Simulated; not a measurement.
# The (110) face of bcc W (8-atom slab): surface electronic structure, part 3 of 3

Wanted: the bands by layer, the work function or ionisation potential, and valence spectra of the (110) face of bcc W (8-atom slab). Spin–orbit coupling is left out of the bands unless a step names it.

From the literature, measured:
- Work function, clean W(110), literature thermionic value: 5.25 eV (thermionic emission (literature); single crystal used for calibration; Literature thermionic value used here to calibrate the spectrometer). Quoted in “Viable thermionic emission from graphene-covered metals”, 2012, arxiv:1204.5260.
- Work function, clean W(110): 5.22 eV (Literature experimental value quoted in the paper's theory part, without source or temperature). Quoted in “Observation of hydrogen-induced Dzyaloshinskii-Moriya interaction and reversible switching of magnetic chirality”, 2021, arxiv:2103.01166.
- Band energy, binding energy below Fermi level of the linear surface-band crossing at kx = 0.80 A^-1, ky = 0 (a figure caption prints 0.84 eV instead): 0.96 eV (spin-resolved time-of-flight momentum microscopy (ARPES); clean W(110) single-crystal surface; Paper is inconsistent: a figure caption reportedly prints 0.84 eV for this crossing; described as an anomalous surface resonance.). “Spin texture of time-reversal symmetry invariant surface states on W(110)”, 2016, pmc:4942615.

DFT, PBEsol, plane-wave PAW, scalar-relativistic; PAW set soft_1.

So far: The structure; Relaxation; Bands by layer.

In doubt: too few empty bands were carried (step 2), so the values of those runs are not to be relied on.

### Step 3. Bands by layer (continued)

Shapes are the site's partial DOS without matrix elements, which overweights lines from ligand s bands. The intensity, W L-beta5 by emission energy less the core level's binding energy, zero at the Fermi level; read off at these points:

```
emission energy less the core level's binding energy (eV)  intensity, W L-beta5 (% of the unpolarised maximum)
                                                    -11.0                                                 13.6
                                                    -10.0                                                 17.6
                                                     -9.0                                                 23.5
                                                     -8.0                                                 32.3
                                                     -7.0                                                 44.8
                                                     -6.0                                                 60.8
                                                     -5.0                                                 77.9
                                                     -4.0                                                 92.4
                                                     -3.0                                                 99.8
                                                     -2.8                                                100.0
                                                     -2.0                                                 96.1
                                                     -1.0                                                 81.9
                                                      0.0                                                 62.7
                                                      1.0                                                 44.9
```

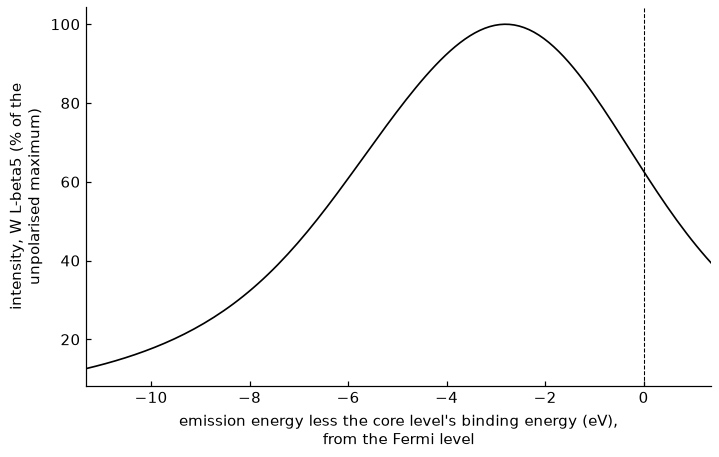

Intensity, W L-beta5, plotted against emission energy less the core level's binding energy.

Window up to 0.0 eV. Shell moments, by row:

```
element  shell  occupied states an atom  centre of occupied part (eV)  rms width of occupied part (eV)  centre up to the window's top (eV)  rms width up to the window's top (eV)
      W     6s                   0.8989                        -4.992                            2.309                              -4.971                                  2.327
      W    6p*                   0.2161                        -2.441                            1.851                              -2.401                                  1.862
      W     5d                    4.885                        -3.017                            1.543                              -2.991                                  1.562
```

The spectra weight each projected shell by its atomic cross section (Dirac–Hartree–Slater) and angular factor, for linear light with the analyser at 10° from the polarisation. Broadening, on top of any smearing of the DOS itself: a Gaussian of 0.6 eV and a Lorentzian of 0.2 eV plus 0.08 times the binding energy (full widths), Fermi edge at 300 K. Each atom is damped by exp[−depth/(λ cos θ)], θ = 0° from the normal, λ from the universal curve. Curves are cut 10 eV under the photon energy, above any shell that the free atom's threshold puts out of reach, or at the lower edge of the window: 11.2 eV at 21.2 eV, 11.3 eV at 40.8 eV, 11.3 eV at 60 eV, 11.3 eV at 1486.7 eV and 11.3 eV at 5950 eV. A star in tables and legends marks shells that hold the states left over by the projection (2.3 % of the filled ones), a stand-in for orbitals that the files don't project on. Dipole terms alone, which is rough above 3 keV; no background, satellites or final-state effects.

Share of each shell in the spectrum's area (%), by photon energy:

```
shell  21.2 eV  40.8 eV  60 eV  1486.7 eV  5950 eV
 W 6s      0.1      0.1    0.5        3.7      9.7
 W 5d     99.5     99.7   99.4       96.0     89.6
```

Regions along c: top from 19.3 to 26.5 Å, middle from 11.6 to 18.1 Å.

States with weight above 0.08 nearest the zero at (½,0) of the zone, within the window kept, -7.9 to 0.3 eV (levels that the program groups as degenerate share a row):

```
E (eV)  weight, total  weight, top  weight, middle
 -5.88           2.00         0.57            0.42
 -5.34           2.00         0.50            0.90
 -4.70           2.00         0.63            0.49
 -3.55           2.00         0.21            1.25
 -3.42           2.00         0.35            0.73
 -3.15           2.00         0.66            0.58
 -2.96           2.00         0.71            0.43
 -1.89           2.00         0.46            0.78
 -1.12           2.00         0.54            0.59
 -0.09           2.00         0.39            1.06
```

States with weight above 0.08 nearest the zero at Γ of the zone, within the window kept, -7.9 to 0.3 eV (levels that the program groups as degenerate share a row):

```
E (eV)  weight, total  weight, top  weight, middle
 -1.42           1.00         0.25            0.35
 -1.40           1.00         0.39            0.11
 -1.35           1.00         0.11            0.67
 -1.25           1.00         0.22            0.40
 -1.19           1.00         0.14            0.57
 -1.16           1.00         0.39            0.12
 -1.16           1.00         0.43            0.07
 -0.79           1.00         0.31            0.20
 -0.55           1.00         0.24            0.43
 -0.03           1.00         0.31            0.38
```

States with weight above 0.08 nearest the zero at (0,½) of the zone, within the window kept, -7.9 to 0.3 eV (levels that the program groups as degenerate share a row):

```
E (eV)  weight, total  weight, top  weight, middle
 -3.99           1.00         0.24            0.43
 -3.51           1.00         0.13            0.58
 -3.09           1.00         0.31            0.20
 -2.92           1.00         0.24            0.33
 -2.29           1.00         0.31            0.37
 -1.72           1.00         0.26            0.34
 -1.18           1.00         0.23            0.42
 -0.42           1.00         0.20            0.51
  0.22           1.00         0.16            0.48
  0.27           1.00         0.22            0.35
```

States with weight above 0.08 nearest the zero at (½,½) of the zone, within the window kept, -7.9 to 0.3 eV (levels that the program groups as degenerate share a row):

```
E (eV)  weight, total  weight, top  weight, middle
 -5.88           2.00         0.57            0.42
 -5.34           2.00         0.50            0.90
 -4.70           2.00         0.63            0.49
 -3.55           2.00         0.21            1.25
 -3.42           2.00         0.35            0.73
 -3.15           2.00         0.66            0.58
 -2.96           2.00         0.71            0.43
 -1.89           2.00         0.46            0.78
 -1.12           2.00         0.54            0.59
 -0.09           2.00         0.39            1.06
```

The largest force component on a free atom is 0.021 eV/Å, so the atoms are at rest for these settings too. The work function differs by 0.05 eV from that of the relaxation's coarser mesh, a measure of the mesh error. At the Fermi level the DOS is 5.32 states/eV a cell, and on the broadened curves W 5d holds 84 % of the total there.

### Step 4. What came out

| Item | Value |
| --- | --- |
| work function | 4.90 eV |
| W 5d centre of the filled part above −10 eV, from the plotted curve, middle | -3.16 eV |
| W 5d centre of the filled part above −10 eV, from the plotted curve, layer 3 | -3.17 eV |
| W 5d centre of the filled part above −10 eV, from the plotted curve, layer 1 | -2.43 eV |

The Fermi level of the (110) face of bcc W (8-atom slab) lies 4.90 eV below the vacuum. No level with weight over 0.3 between −3.0 and 0.3 eV at the labelled points has over 36 % of its weight in the top region and under 6 % in the middle, the test used here for a surface state; levels near these limits can still be surface states of a thicker slab. At 21.2 eV the valence spectrum has its highest listed peaks within 10.8 eV at 2.0 eV (W 5d), 3.0 eV (W 5d) and 4.5 eV (W 5d). At 1486.7 eV the valence spectrum has its highest listed peaks within 10.9 eV at 2.0 eV (W 5d), 3.0 eV (W 5d) and 4.6 eV (W 5d). The shell named is the one with most of the intensity, cross sections included, not always the one with most states there. Against experiment, the work function is 4.90 eV here and 5.25 eV measured (quoted in “Viable thermionic emission from graphene-covered metals”, 2012, arxiv:1204.5260), 0.35 eV lower in the calculation. Papers on this face give 5.22 to 5.25 eV, so a single measurement carries that much doubt. Small or evenly spaced maxima in the DOS and spectra can be ripples of the k-mesh or the slab's few quantum-well levels. Spin–orbit coupling is left out, which matters for the heavy atoms here.

What the underlying runs cost (PBEsol, W, 8 atoms, cutoff 420 eV), all on 4 threads of Arm Neoverse V1, shared host:

| run | k-mesh | wall time |
| --- | --- | --- |
| relaxation of atoms | 14×14×1 | 66 s |
| SCF, states at listed k-points and DOS | 16×16×1 | 30 s |

[Logs are printed without paths, hosts, clocks, repeated set-up lines and the standing remarks that a program may print on its own settings, such as how far it seeks lower states.]

[Hosts, paths, dates, database ids (printed as entryN), source tags and the programs' standing remarks are cut or masked in the printed files.]

[Maps of the electrostatic potential energy from the program leave out the sawtooth potential of an applied field or a dipole correction, so their vacuum need not be flat; work functions include it.]
